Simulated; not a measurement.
C2H8AlCl2N: molecular dynamics (part 1 of 2)

The run: molecular dynamics of C2H8AlCl2N, SMILES C[NH2+][Al-]([CH3])([Cl])[Cl]. Method and program: RKS BLYP/def2-SVP.

The geometry comes from this level: PBE0-D4/def2-TZVP. Figures and captions count atoms from 1; the log counts them from 0 in places.

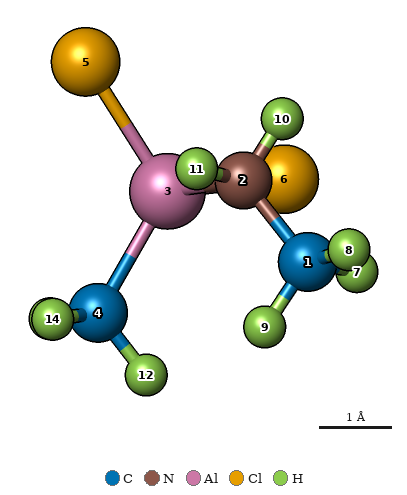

*The starting structure (ball-and-stick view, seen at a tilt; atoms are numbered from 1 in the order of the input). Sticks mark near contacts.*

Bond lengths as drawn: Al–C 1.95 Å, Al–Cl 2.14 Å, Al–N 2.01 Å, C–H 1.09 Å, C–N 1.47 Å and H–N 1.02 Å.

Input
```yaml
crystal:
  periodic: [false, false, false]
  atoms:
    - {symbol: C, position_ang: [-1.302983, 0.027678, -1.250523]}
    - {symbol: N, position_ang: [-0.130317, 0.841748, -0.886220]}
    - {symbol: Al, position_ang: [0.604344, 0.538791, 0.965046]}
    - {symbol: C, position_ang: [0.960100, -1.364855, 1.151791]}
    - {symbol: Cl, position_ang: [2.287447, 1.849577, 0.809521]}
    - {symbol: Cl, position_ang: [-1.027035, 1.353645, 2.084848]}
    - {symbol: H, position_ang: [-2.086786, 0.202253, -0.514575]}
    - {symbol: H, position_ang: [-1.674358, 0.275052, -2.246111]}
    - {symbol: H, position_ang: [-1.026277, -1.025257, -1.219342]}
    - {symbol: H, position_ang: [-0.364977, 1.831050, -0.921325]}
    - {symbol: H, position_ang: [0.623490, 0.710398, -1.555517]}
    - {symbol: H, position_ang: [0.044755, -1.963943, 1.135089]}
    - {symbol: H, position_ang: [1.452987, -1.565428, 2.107648]}
    - {symbol: H, position_ang: [1.626810, -1.740011, 0.368670]}
basis:
  gaussian: {orbitals: def2-SVP}
hamiltonian: {xc: {name: BLYP}}
md: {timestep: 1 fs, n_steps: 20, ensemble: nvt_langevin, temperature: 700, initial_velocities: maxwell_boltzmann, friction: 0.01, seed: 206}
```

Machine: 4 threads of Arm Neoverse V2, 23 GiB of memory available, shared host.

Launched with:
```bash
dft run in.yaml --threads 4 --pin off --events-out ev --progress --plain --max-ram 11315MiB
```

The program's output
```
Functional definition: BLYP
  name "BLYP"
  cite "Becke, Phys. Rev. A 38, 3098 (1988) doi:10.1103/PhysRevA.38.3098"
  cite "Lee, Yang & Parr, Phys. Rev. B 37, 785 (1988) doi:10.1103/PhysRevB.37.785"
  parameter beta = 0.0042
  parameter a = 0.04918
  parameter b = 0.132
  parameter c = 0.2533
  parameter d = 0.349
  exchange = b88_x(beta = beta)
  correlation = lyp_c(a = a, b = b, c = c, d = d)
1535 factors; their error is unknown
mean field evaluation 1: about -35311.2502 eV, gradient 8.1e1 eV
mean field evaluation 2: about -35287.4449 eV, gradient 1.2e2 eV
mean field evaluation 4: about -35326.7345 eV, gradient 8.1e0 eV
mean field evaluation 8: about -35326.8820 eV, gradient 1.9e-1 eV
mean field evaluation 16: about -35326.8001 eV, gradient 2.7e-4 eV
mean field -35326.80010145 eV, -1298.2359583631 hartree, gradient 4.3e-5 eV, S^2 0.000000; 0 other end points of the search recorded, 0 dependent functions left out
the calculation of the forces begins
reference -35326.80047044 eV, -1298.2359719233 hartree; 37, 37 occupied and 99, 99 virtual orbitals, 1535 factors
md step     0: t =     0.00 fs  T =   650.0 K  F+E_penalty+E_count = -35326.80010145 eV  E_kin = 1.176266 eV  (28 SCF iters)
these checks for a lower state are left out or cut short: starts, cluster_reference, orbital_swaps, neighbouring_geometries, increment
1535 factors; their error is unknown
mean field -35326.68775101 eV, -1298.2318295607 hartree, gradient 1.5e-5 eV, S^2 0.000000; 0 other end points of the search recorded, 0 dependent functions left out
[... from here on the field's lines of each further geometry are left out, up to the last ...]
md step     1: t =     1.00 fs  T =   577.3 K  F+E_penalty+E_count = -35326.68775101 eV  E_kin = 1.044762 eV  (30 SCF iters)
md step     2: t =     2.00 fs  T =   529.1 K  F+E_penalty+E_count = -35326.58024156 eV  E_kin = 0.957418 eV  (28 SCF iters)
md step     3: t =     3.00 fs  T =   516.5 K  F+E_penalty+E_count = -35326.54870996 eV  E_kin = 0.934624 eV  (29 SCF iters)
md step     4: t =     4.00 fs  T =   498.8 K  F+E_penalty+E_count = -35326.49724412 eV  E_kin = 0.902572 eV  (29 SCF iters)
md step     5: t =     5.00 fs  T =   411.1 K  F+E_penalty+E_count = -35326.36275532 eV  E_kin = 0.743933 eV  (30 SCF iters)
md step     6: t =     6.00 fs  T =   319.8 K  F+E_penalty+E_count = -35326.21916343 eV  E_kin = 0.578770 eV  (30 SCF iters)
md step     7: t =     7.00 fs  T =   318.9 K  F+E_penalty+E_count = -35326.17081335 eV  E_kin = 0.577165 eV  (30 SCF iters)
md step     8: t =     8.00 fs  T =   374.9 K  F+E_penalty+E_count = -35326.25477337 eV  E_kin = 0.678378 eV  (30 SCF iters)
md step     9: t =     9.00 fs  T =   507.1 K  F+E_penalty+E_count = -35326.39869028 eV  E_kin = 0.917602 eV  (29 SCF iters)
md step    10: t =    10.00 fs  T =   529.7 K  F+E_penalty+E_count = -35326.47485075 eV  E_kin = 0.958525 eV  (29 SCF iters)
md step    11: t =    11.00 fs  T =   518.2 K  F+E_penalty+E_count = -35326.45893660 eV  E_kin = 0.937685 eV  (30 SCF iters)
md step    12: t =    12.00 fs  T =   552.2 K  F+E_penalty+E_count = -35326.46309574 eV  E_kin = 0.999207 eV  (29 SCF iters)
md step    13: t =    13.00 fs  T =   596.6 K  F+E_penalty+E_count = -35326.56131496 eV  E_kin = 1.079706 eV  (29 SCF iters)
md step    14: t =    14.00 fs  T =   678.5 K  F+E_penalty+E_count = -35326.58937882 eV  E_kin = 1.227901 eV  (31 SCF iters)
md step    15: t =    15.00 fs  T =   646.7 K  F+E_penalty+E_count = -35326.45126951 eV  E_kin = 1.170358 eV  (31 SCF iters)
md step    16: t =    16.00 fs  T =   507.3 K  F+E_penalty+E_count = -35326.24798984 eV  E_kin = 0.918051 eV  (30 SCF iters)
md step    17: t =    17.00 fs  T =   415.6 K  F+E_penalty+E_count = -35326.13669188 eV  E_kin = 0.752000 eV  (31 SCF iters)
md step    18: t =    18.00 fs  T =   433.1 K  F+E_penalty+E_count = -35326.16356331 eV  E_kin = 0.783678 eV  (29 SCF iters)
md step    19: t =    19.00 fs  T =   471.6 K  F+E_penalty+E_count = -35326.25196742 eV  E_kin = 0.853417 eV  (29 SCF iters)
the calculation of the forces begins
reference -35326.27193576 eV, -1298.2165486321 hartree; 37, 37 occupied and 99, 99 virtual orbitals, 1535 factors
1535 factors; their error is unknown
mean field evaluation 192: about -35326.2714 eV, gradient 2.6e-1 eV
mean field -35326.27156118 eV, -1298.2165348666 hartree, gradient 2.2e-5 eV, S^2 0.000000; 1 other end points of the search recorded, 0 dependent functions left out
the calculation of the forces begins
reference -35326.27193576 eV, -1298.2165486321 hartree; 37, 37 occupied and 99, 99 virtual orbitals, 1535 factors
md step    20: t =    20.00 fs  T =   493.2 K  F+E_penalty+E_count = -35326.27156118 eV  E_kin = 0.892567 eV  (29 SCF iters)
```

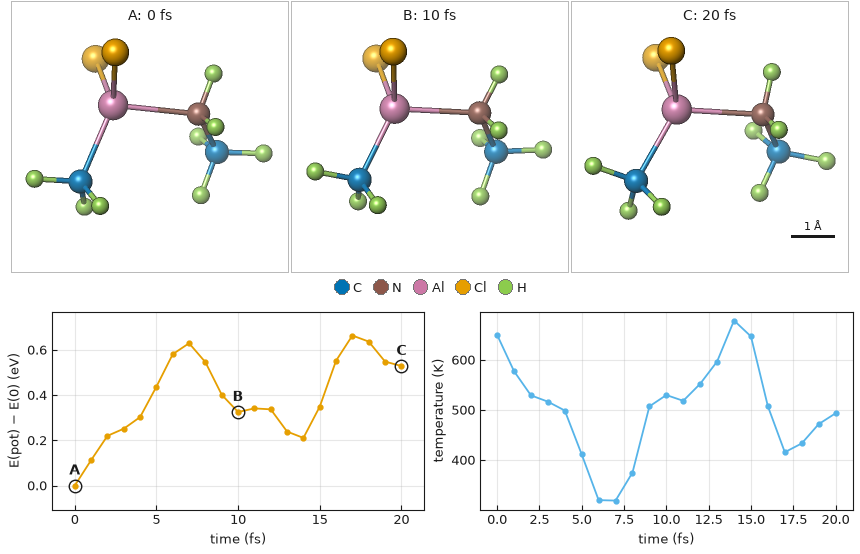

*Frames of the molecular dynamics (ball-and-stick, seen at a tilt) above the curves, on which the letters mark them.*

The trajectory kept here has 21 frames over 20 fs. The temperature starts at 650 K, ranges from 319 to 679 K and averages 531 K over the second half. The potential energy ends 0.529 eV above its first value. After an unweighted best fit of the last frame on the first, the root-mean-square displacement is 0.17 Å, and H12 has moved furthest (0.36 Å).

```
Total energy: -35326.27193576 eV, -1298.2165486321 hartree
Atom 0 at    -1.428296     0.050056    -1.281190 Å, force     2.585542     0.118146    -1.288649 eV/Å
Atom 1 at    -0.177574     0.913448    -0.974584 Å, force    -0.794755    -0.865091     0.493662 eV/Å
Atom 2 at     0.590650     0.456941     0.838485 Å, force     0.269209     1.018953     1.071404 eV/Å
Atom 3 at     1.193791    -1.364965     1.098222 Å, force    -0.608007     0.127029    -0.211612 eV/Å
Atom 4 at     2.255190     1.933071     0.955576 Å, force    -0.418377    -0.434829    -0.304222 eV/Å
Atom 5 at    -1.032114     1.231102     2.110935 Å, force    -0.004409    -0.185986    -0.294446 eV/Å
Atom 6 at    -2.025393     0.240055    -0.397999 Å, force    -1.155029    -0.187391     0.077052 eV/Å
Atom 7 at    -1.810856     0.166570    -2.352985 Å, force    -0.114405     0.420788     1.302097 eV/Å
Atom 8 at    -0.937583    -0.946819    -1.270033 Å, force    -0.769834    -0.272203     0.251361 eV/Å
Atom 9 at    -0.365575     1.902009    -0.825501 Å, force    -0.252747     0.666628    -0.383388 eV/Å
Atom 10 at     0.570934     0.797346    -1.647895 Å, force     0.378538     0.164282    -0.709748 eV/Å
Atom 11 at     0.483944    -2.180046     1.242379 Å, force    -0.761902    -0.218762     0.217068 eV/Å
Atom 12 at     1.763033    -1.289507     2.043437 Å, force     0.639655    -0.240402    -0.285714 eV/Å
Atom 13 at     1.721290    -1.669605     0.185588 Å, force     1.006521    -0.111162     0.065134 eV/Å
Dipole moment:    -0.493733    -0.352583    -1.310578 e Å
```

Trajectory as extended XYZ (Å, eV, eV/Å), 21 frames, from step=0 to step=20
```
14
Properties=species:S:1:pos:R:3:forces:R:3 step=0 time_fs=0.0 energy=-35326.80010 temperature=650.0
C    -1.3030    0.0277   -1.2505   -0.0681  -0.0077  -0.1202
N    -0.1303    0.8417   -0.8862   -0.0494  -0.2103   0.2659
Al    0.6043    0.5388    0.9650    0.1752  -0.1307   0.2529
C     0.9601   -1.3649    1.1518   -0.0725   0.2812  -0.0791
Cl    2.2874    1.8496    0.8095    0.4039   0.2921  -0.0333
Cl   -1.0270    1.3536    2.0848   -0.3975   0.1876   0.2756
H    -2.0868    0.2023   -0.5146   -0.4042   0.0776   0.3651
H    -1.6744    0.2751   -2.2461   -0.2354   0.0928  -0.5261
H    -1.0263   -1.0253   -1.2193    0.1033  -0.5464   0.0028
H    -0.3650    1.8311   -0.9213   -0.1096   0.6516  -0.0510
H     0.6235    0.7104   -1.5555    0.5140  -0.0328  -0.4466
H     0.0448   -1.9639    1.1351   -0.4401  -0.3328   0.0008
H     1.4530   -1.5654    2.1076    0.2447  -0.1047   0.4765
H     1.6268   -1.7400    0.3687    0.3356  -0.2174  -0.3833
14
Properties=species:S:1:pos:R:3:forces:R:3 step=1 time_fs=1.0 energy=-35326.68775 temperature=577.3
C    -1.2990    0.0332   -1.2476   -0.1522  -0.0350  -0.1909
N    -0.1298    0.8475   -0.8853   -1.1659  -0.6120   1.2328
Al    0.6037    0.5289    0.9591    0.2189   0.2979   0.3305
C     0.9695   -1.3537    1.1467    0.3690  -0.2325  -0.0976
Cl    2.2842    1.8538    0.8147    0.3556   0.2463  -0.0386
Cl   -1.0264    1.3481    2.0847   -0.3647   0.1409   0.2487
H    -2.0936    0.1899   -0.5398   -0.6469   0.2555   0.8742
H    -1.6980    0.2973   -2.2186   -0.1809   0.1190  -0.9107
H    -1.0574   -1.0226   -1.2189    0.3182  -0.7026  -0.0661
H    -0.3657    1.8204   -0.9540   -0.2913   1.2898   0.0725
H     0.5832    0.7170   -1.5471    1.8534  -0.3550  -1.5580
H     0.0474   -1.9493    1.1689   -0.2598  -0.3519  -0.1069
H     1.4942   -1.5630    2.0910    0.0836   0.0355   0.3960
H     1.6616   -1.7388    0.3697   -0.1371  -0.0960  -0.1859
14
Properties=species:S:1:pos:R:3:forces:R:3 step=2 time_fs=2.0 energy=-35326.58024 temperature=529.1
C    -1.2950    0.0385   -1.2451   -0.6233  -0.1855  -0.3561
N    -0.1302    0.8526   -0.8834   -1.6621  -0.5371   1.5399
Al    0.6035    0.5198    0.9527    0.2672   0.6986   0.4058
C     0.9797   -1.3440    1.1411    0.7089  -0.7993   0.0706
Cl    2.2817    1.8582    0.8205    0.3057   0.2004  -0.0433
Cl   -1.0259    1.3424    2.0843   -0.3318   0.0967   0.2215
H    -2.1079    0.1777   -0.5566   -0.5932   0.3672   1.0853
H    -1.7255    0.3208   -2.2021    0.0156   0.0493  -0.8914
H    -1.0886   -1.0278   -1.2190    0.4691  -0.5682  -0.1430
H    -0.3711    1.8225   -0.9811   -0.3009   1.2853   0.1861
H     0.5569    0.7205   -1.5545    2.4040  -0.5031  -2.0094
H     0.0475   -1.9379    1.1984    0.0450  -0.2861  -0.1951
H     1.5369   -1.5580    2.0802   -0.1710   0.1814   0.1596
H     1.6935   -1.7385    0.3691   -0.5333   0.0005  -0.0306
14
Properties=species:S:1:pos:R:3:forces:R:3 step=3 time_fs=3.0 energy=-35326.54871 temperature=516.5
C    -1.2907    0.0425   -1.2438   -1.4633  -0.3646  -0.3525
N    -0.1315    0.8577   -0.8811   -1.1246  -0.1898   0.6803
Al    0.6030    0.5112    0.9457    0.3254   1.0567   0.4818
C     0.9905   -1.3366    1.1350    0.8963  -1.1881   0.4331
Cl    2.2795    1.8631    0.8268    0.2547   0.1538  -0.0483
Cl   -1.0253    1.3360    2.0832   -0.3090   0.0607   0.2009
H    -2.1276    0.1688   -0.5609   -0.1682   0.3722   0.9260
H    -1.7523    0.3440   -2.1920    0.2603  -0.0707  -0.6840
H    -1.1126   -1.0384   -1.2230    0.5544  -0.2332  -0.1991
H    -0.3772    1.8369   -1.0065   -0.1607   0.7264   0.3211
H     0.5508    0.7190   -1.5803    1.7819  -0.3771  -1.3250
H     0.0476   -1.9259    1.2254    0.3306  -0.2375  -0.2914
H     1.5763   -1.5510    2.0732   -0.4346   0.3125  -0.0988
H     1.7204   -1.7309    0.3717   -0.7431  -0.0213  -0.0440
14
Properties=species:S:1:pos:R:3:forces:R:3 step=4 time_fs=4.0 energy=-35326.49724 temperature=498.8
C    -1.2869    0.0450   -1.2429   -2.4476  -0.4686  -0.2700
N    -0.1335    0.8641   -0.8794   -0.1235   0.1335  -0.7878
Al    0.6023    0.5035    0.9383    0.3832   1.3708   0.5513
C     1.0019   -1.3312    1.1284    0.9119  -1.3141   0.8386
Cl    2.2773    1.8681    0.8334    0.2091   0.1113  -0.0532
Cl   -1.0244    1.3296    2.0825   -0.2917   0.0294   0.1830
H    -2.1526    0.1634   -0.5577    0.4490   0.3241   0.5693
H    -1.7760    0.3634   -2.1882    0.5216  -0.2272  -0.3766
H    -1.1281   -1.0500   -1.2256    0.5972   0.1312  -0.2334
H    -0.3842    1.8578   -1.0311    0.0446  -0.0008   0.4554
H     0.5598    0.7101   -1.6185    0.6083  -0.0703  -0.0301
H     0.0498   -1.9107    1.2479    0.5236  -0.2546  -0.3760
H     1.6097   -1.5379    2.0660   -0.6256   0.3884  -0.2502
H     1.7407   -1.7171    0.3774   -0.7600  -0.1531  -0.2203
14
Properties=species:S:1:pos:R:3:forces:R:3 step=5 time_fs=5.0 energy=-35326.36276 temperature=411.1
C    -1.2860    0.0454   -1.2415   -3.1946  -0.4410  -0.3170
N    -0.1361    0.8715   -0.8788    0.6213   0.3177  -2.0113
Al    0.6013    0.4962    0.9312    0.4339   1.6562   0.5949
C     1.0136   -1.3271    1.1218    0.7009  -1.2831   1.1642
Cl    2.2756    1.8731    0.8400    0.1602   0.0657  -0.0567
Cl   -1.0235    1.3237    2.0823   -0.2732  -0.0017   0.1637
H    -2.1770    0.1583   -0.5541    0.9418   0.2929   0.2877
H    -1.7954    0.3815   -2.1895    0.7677  -0.4265  -0.0214
H    -1.1371   -1.0602   -1.2243    0.6128   0.4265  -0.2705
H    -0.3921    1.8793   -1.0513    0.2364  -0.6338   0.5611
H     0.5729    0.6972   -1.6567   -0.3611   0.2496   1.0732
H     0.0532   -1.8965    1.2643    0.6832  -0.2794  -0.4349
H     1.6344   -1.5164    2.0567   -0.6986   0.3917  -0.2415
H     1.7548   -1.7037    0.3851   -0.6308  -0.3348  -0.4915
14
Properties=species:S:1:pos:R:3:forces:R:3 step=6 time_fs=6.0 energy=-35326.21916 temperature=319.8
C    -1.2881    0.0448   -1.2396   -3.5427  -0.2360  -0.4842
N    -0.1378    0.8789   -0.8798    1.0158   0.2300  -2.7364
Al    0.6001    0.4889    0.9248    0.4776   1.9132   0.6155
C     1.0248   -1.3244    1.1157    0.4230  -1.1528   1.3985
Cl    2.2742    1.8779    0.8465    0.1067   0.0162  -0.0593
Cl   -1.0231    1.3183    2.0825   -0.2540  -0.0324   0.1421
H    -2.1927    0.1557   -0.5519    1.1850   0.2784   0.1641
H    -1.8091    0.3960   -2.1935    0.9427  -0.5963   0.2786
H    -1.1424   -1.0643   -1.2250    0.6248   0.5328  -0.2865
H    -0.3962    1.8931   -1.0641    0.3269  -0.9262   0.6061
H     0.5844    0.6872   -1.6868   -0.9475   0.4753   1.7506
H     0.0609   -1.8857    1.2705    0.7376  -0.3352  -0.4464
H     1.6508   -1.4922    2.0475   -0.6926   0.3521  -0.1501
H     1.7637   -1.6927    0.3921   -0.4032  -0.5191  -0.7927
```

Cost: the run behind this (14 atoms in its input) took 39 s of wall time on 4 threads of Arm Neoverse V2. The machine was shared, so the time is rough. The program was a development build.
